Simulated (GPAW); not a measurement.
# ZnO (zincite): accuracy against cost in an optics calculation

Aim: the k-mesh of the sum at mesh points that the static response and the spectrum of ZnO (zincite) need.

Calculated with GPAW 26.7.0; DFT, PBE, plane-wave PAW (GPAW data sets), scalar-relativistic, RPA, optical limit.

### Step 1. The starting structure

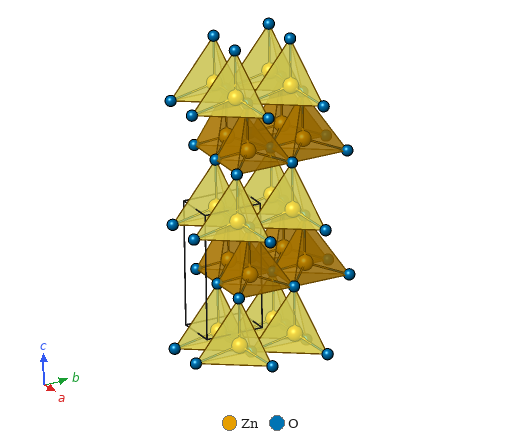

The starting structure, seen slightly off an axis (zinc orange, oxygen blue). 2×2×2 cells are drawn. Some periodic images of atoms are drawn too.

Coordinates:

```
Zn O
1.0
     3.24931    0.00000    0.00000
    -1.62465    2.81398    0.00000
     0.00000    0.00000    5.20571
Zn O
2 2
Direct
  0.66667 0.33333 0.00000
  0.33333 0.66667 0.50000
  0.33333 0.66667 0.87901
  0.66667 0.33333 0.37901
```

### Step 2. Ground state

The self-consistent density comes first; it also tells whether there is a gap, which decides the occupations and the need for a Drude term.

gs.py

```python
from ase import Atoms
from ase.dft.bandgap import bandgap
from gpaw import GPAW, PW, FermiDirac

atoms = Atoms(['Zn', 'Zn', 'O', 'O'],
              cell=[[3.249307999988, 0.000000000000, 0.000000000000],
                    [-1.624653999994, 2.813983272710, 0.000000000000],
                    [0.000000000000, 0.000000000000, 5.205709000000]],
              scaled_positions=[[0.666666666667, 0.333333333333, 0.000000000000],
                                [0.333333333333, 0.666666666667, 0.500000000000],
                                [0.333333333333, 0.666666666667, 0.879010000000],
                                [0.666666666667, 0.333333333333, 0.379010000000]],
              pbc=[True, True, True])
atoms.calc = GPAW(mode=PW(550), xc='PBE', kpts={'size': (9, 9, 5), 'gamma': True},
                  occupations=FermiDirac(0.05), maxiter=150, txt='gs.txt')
print('energy (eV)', atoms.get_potential_energy())
print('Fermi level (eV)', atoms.calc.get_fermi_level())
print('valence electrons', atoms.calc.get_number_of_electrons())
print('gap (eV)', bandgap(atoms.calc, output=None)[0])
print('direct gap (eV)', bandgap(atoms.calc, direct=True, output=None)[0])
atoms.calc.write('gs.gpw')
```

The run is started by

```sh
$ OMP_NUM_THREADS=1 python gs.py
```

Numbers of over 12 decimals in the logs are rounded to 6 here.

The log of the run:

```text
__  _  _
 | _ |_)|_||  |
 |__||  | ||/\| - 26.7.0

Versions:
  Python: 3.12.14
  ASE:    3.29.0
  Numpy:  2.5.5
  Scipy:  1.18.1
  Libxc:  7.0.0

Input parameters:
  mode=PW(ecut=550.0),
  kpts=MonkhorstPack(size=(9, 9, 5), gamma=True),
  maxiter=150,
  occupations=Occupations(name='fermi-dirac', width=0.05, fixmagmom=False),
  xc=XC(name='PBE')

Diagonalizing LCAO Hamiltonian
Converting LCAO to pw mode

        O

[...]
|         10 |        -0.364 |     2.000 |
|         11 |        -0.364 |     2.000 |
[...]
|         24 |        18.040 |     0.000 |
|         25 |        18.040 |     0.000 |

Gap: 0.784 eV
Transition (v -> c):
  (s=0, k=0, n=17, [0.00, 0.00, 0.00]) -> (s=0, k=0, n=18, [0.00, 0.00, 0.00])
No difference between direct/indirect transitions

--- standard output ---
energy (eV) -18.093479
Fermi level (eV) 4.351740
valence electrons 36.0
gap (eV) 0.783747
direct gap (eV) 0.783747
[key lines of the parts left out:]
Converged in 10 steps
Free energy:     -18.093481
dipole moment: (-0.000000, 0.000001, -8.242907)  # |e|*Ang
```

It took 42 s on 1 thread of Arm Neoverse V1, shared host; peak memory 0.18 GiB.

There is a gap, 0.78 eV on this mesh (points off the mesh can give less), so no carriers' term is needed.

### Step 3. Bands for the response

At the fixed density, many empty bands are solved on the mesh of the response, since the spectrum sums over them.

nscf.py

```python
from ase.dft.bandgap import bandgap
from gpaw import GPAW, FermiDirac

calc = GPAW('gs.gpw').fixed_density(kpts={'size': (12, 12, 7), 'gamma': True}, nbands=52, convergence={'bands': 46},
                                    occupations=FermiDirac(0.001), txt='nscf.txt')
print('gap (eV)', bandgap(calc, output=None)[0])
print('direct gap (eV)', bandgap(calc, direct=True, output=None)[0])
print('top band over the Fermi level (eV)', min(calc.get_eigenvalues(kpt=k)[45] for k in range(len(calc.get_ibz_k_points()))) - calc.get_fermi_level())
calc.write('full.gpw', mode='all')
```

The run is started by

```sh
$ OMP_NUM_THREADS=1 python nscf.py
```

The log of the run:

```text
Diagonalizing LCAO Hamiltonian
Converting LCAO to pw mode
convergence criteria:
- Maximum integral of absolute [eigenst]ate change: 4e-08 eV^2 / valence electron
maximum number of iterations: 150

SCF iterations
|iter     |      energy | eigst |  dens |
|iter:   1||             | +3.72 |       |
|iter:   2||             | +2.60 |       |
|iter:   3||             | +1.96 |       |
[...]
|iter:  15||             | -6.63 |       |
|iter:  16||             | -7.25 |       |
|iter:  17||             | -7.89c|       |
SCF steps: 17
  __  _  _
 | _ |_)|_||  |
 |__||  | ||/\| - 26.7.0

Versions:
  Python: 3.12.14
  ASE:    3.29.0
  Numpy:  2.5.5
  Scipy:  1.18.1
  Libxc:  7.0.0

Input parameters:
  mode=PW(ecut=550.0),
  convergence={'bands': 46},
  gpts=array([18, 18, 30]),
  kpts=MonkhorstPack(size=(12, 12, 7), gamma=True),
  maxiter=150,
  nbands=52,
  occupations=Occupations(name='fermi-dirac', width=0.001, fixmagmom=False),
  parallel={},
  xc=XC(name='PBE')

--- standard output ---
gap (eV) 0.783747
direct gap (eV) 0.783747
top band over the Fermi level (eV) 33.418949
```

Wall time 4.2 min (1 thread); peak memory 0.32 GiB.

### Step 4. Dielectric function, RPA

Transitions between filled and empty bands, summed over the zone, give the optical response, so mesh, band count and broadening shape it.

The induced potential is part of this response.

df.py

```python
from gpaw.response.df import DielectricFunction

df = DielectricFunction('full.gpw', frequencies={'type': 'nonlinear', 'domega0': 0.03, 'omega2': 8},
                        ecut=70,
                        eta=0.12,
                        nbands=46,
                        txt='df.txt')
for direction in ['x', 'z']:
    df.get_dielectric_function(xc='RPA', direction=direction, filename=f'df_{direction}.csv')
```

The run is started by

```sh
$ OMP_NUM_THREADS=1 python df.py
```

The log of the run:

```text
Using integrator: PointIntegrator
NonLinearFrequencyDescriptor(from 0.000 to 57.067 eV, 482 points)
Nonperiodic BCs:  [False False False]
Using integrator: PointIntegrator
NonLinearFrequencyDescriptor(from 0.000 to 57.067 eV, 482 points)
Nonperiodic BCs:  [False False False]

Calculating chi0 body with:
    Ground state adapter containing:
    Number of spins: 1
    Number of kpoints: 1008
    Number of irreducible kpoints: 112
    Number of completely occupied states: 18
    Number of partially occupied states: 18

    Linear response parametrization:
    q_c: [0.0, 0.0, 0.0]
[...]
Calculating chi0 optical extensions with:
    Ground state adapter containing:
    Number of spins: 1
    Number of kpoints: 1008
    Number of irreducible kpoints: 112
    Number of completely occupied states: 18
    Number of partially occupied states: 18

    Linear response parametrization:
    Number of frequency points: 482
    Planewave cutoff: 70.0
    Number of bands: 46
    Number of planewaves: 67
    Broadening (eta): 0.12
Integrating chi0 head and wings.

Symmetries of q_c:
    Direct symmetries (Uq -> q): 6
    Indirect symmetries (TUq -> q): 6
In total 12 allowed symmetries.

112 groups of equivalent kpoints. 88.888889% reduction.

Integral kind: spectral function wings
```

Elapsed: 38 s, on 1 thread; peak memory 0.34 GiB.

The Im ε has structure finer than the step of the table below, so its rows give means over 1 eV, whole bins alone (the curve runs from 0 to 14.0 eV). Peaks (eV: height): E ∥ x 1.4: 2.43, 1.8: 2.47, 2.7: 2.28, 6.0: 2.69, 7.2: 2.79, 10.3: 4.16, 11.9: 3.29; E ∥ z 1.5: 2.85, 5.9: 3.29, 6.9: 3.47, 8.1: 2.76, 10.7: 3.43, 12.2: 4.13, 13.7: 4.00.

Sum at mesh points, not converged in k; values under the direct gap are tails of Lorentzian lines. Table of Im ε by photon energy; means over each step:

```
photon energy (eV)  E ∥ x  E ∥ z
                 1   1.30   1.15
                 2   1.60   1.73
                 3   1.59   1.72
                 4   1.49   1.57
                 5   1.68   1.73
                 6   2.24   2.21
                 7   2.59   2.93
                 8   2.05   2.27
                 9   2.22   2.42
                10   3.52   2.20
                11   3.55   3.01
                12   3.03   3.59
                13   2.89   3.59
```

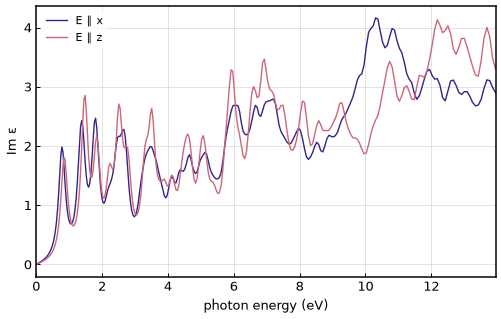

Im ε, plotted against photon energy.

### Step 5. K-mesh of the sum at mesh points

A plain sum over mesh points converges slowly, because sharp features of the joint density of states are sampled at few places.

df.py: that of step 4 with these lines changed.

```diff
@@ -7,3 +7,3 @@
                         txt='df.txt')
-for direction in ['x', 'z']:
+for direction in ['x']:
     df.get_dielectric_function(xc='RPA', direction=direction, filename=f'df_{direction}.csv')
```

Each run of this series follows a band step on its own mesh, and only the first axis is run.

```
k-mesh of the sum at mesh points  electronic dielectric constant ε∞ along x  against the last (%)  curve against the last (%)     time  memory (GiB)
                           6×6×3                                      9.497                +83.25                        36.3     46 s          0.33
                           9×9×4                                      6.261                +20.82                        19.3  1.9 min          0.33
                           9×9×5                                       5.99                +15.58                        17.5  2.2 min          0.33
                         12×12×6                                      5.395                 +4.09                         9.4  4.3 min          0.34
                         12×12×7                                      5.346                 +3.15                        10.7  4.9 min          0.34
                         15×15×8                                      5.183                 +0.00                         0.0  8.3 min          0.36
```

The curve's departure is the area between Im ε of a run and of the last, over the area under the last, as far as both reach. Times are for 1 thread of Arm Neoverse V1, shared host, the bands' step included.

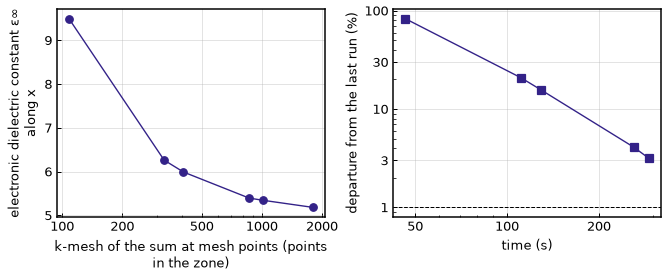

The result against the k-mesh of the sum at mesh points, and its departure from the last run against time; the dashed line marks 1 %.

The Im ε has structure finer than the step of the table below, so its rows give means over 0.5 eV, whole bins alone (the curve runs from 0 to 14.0 eV). Peaks (eV: height): 6×6×3 0.78: 17.3, 2.47: 4.31, 3.68: 3.54, 11.18: 4.50; 12×12×6 0.78: 2.27, 1.45: 2.42, 1.91: 2.61, 3.59: 2.15, 6.99: 3.09, 10.59: 4.16, 11.94: 3.40; 15×15×8 1.25: 2.00, 1.56: 2.23, 2.24: 2.04, 6.76: 2.83, 10.59: 4.07, 11.94: 3.38, 12.59: 3.23.

The runs together. The Im ε by photon energy; means over each step:

```
photon energy (eV)  6×6×3  12×12×6  15×15×8
               0.5   4.40    0.613    0.349
               1.0   6.74     1.15     1.15
               1.5  0.607     1.69     1.75
               2.0  0.584     1.83     1.66
               2.5   3.18     1.55     1.51
               3.0  0.834     1.50     1.60
               3.5   1.79     1.68     1.56
               4.0   1.69     1.31     1.51
               4.5   1.13     1.71     1.50
               5.0   1.87     1.57     1.69
               5.5   2.36     1.79     1.89
               6.0   2.22     2.35     2.10
               6.5   2.32     2.49     2.69
               7.0   2.08     2.72     2.53
               7.5   2.72     2.27     2.35
               8.0   2.32     2.01     2.10
               8.5   1.61     2.02     1.92
               9.0   2.22     2.11     2.18
               9.5   2.89     2.71     2.69
              10.0   3.63     3.57     3.59
              10.5   3.52     3.99     3.96
              11.0   3.78     3.58     3.61
              11.5   3.16     2.99     3.00
              12.0   3.23     3.22     3.15
              12.5   2.86     2.93     3.00
              13.0   2.71     2.87     2.84
              13.5   3.04     2.88     2.86
```

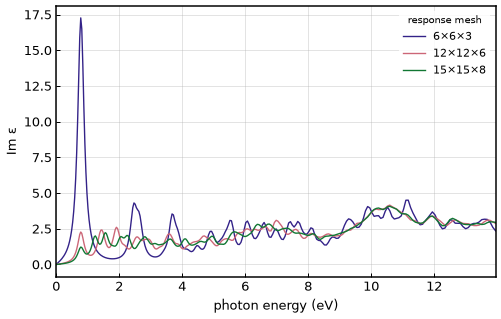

Im ε against photon energy.

The last two runs still differ by 3.1 %, so the k-mesh of the sum at mesh points isn't converged to 1 % within this series. The curve still moves by 11 % between the last two runs.

### Step 6. Outcome

* k-mesh of the sum at mesh points: not converged (5.183, 8.3 min)

What this shows:  Not converged here: k-mesh of the sum at mesh points. The cheapest run is off by 83.2 %. The other settings weren't varied here. Convergence concerns the numerics only. Excitons and phonon-assisted transitions are missing; PBE gaps are as a rule too small, which pulls the onset down and ε∞ up. In this version of GPAW the matrix elements of the optical limit are incomplete, which can lower ε − 1 by up to a tenth where first-row anions or d states rule, and shift it by more in d metals. In the base run the sum runs over mesh points 0.19 Å⁻¹ apart with no interpolation, so peaks are partly noise of the mesh; over so small a direct gap single mesh points weigh heavily, so ε∞, n and their changes from run to run can be far off.

[Machine, clock and banner lines and Python warnings are left out of the logs.]

[Logs are printed without paths, hosts, clocks, repeated set-up lines and the standing remarks that a program may print on its own settings, such as how far it seeks lower states.]

[Hosts, paths, dates, database ids (printed as entryN), source tags and the programs' standing remarks are cut or masked in the printed files.]
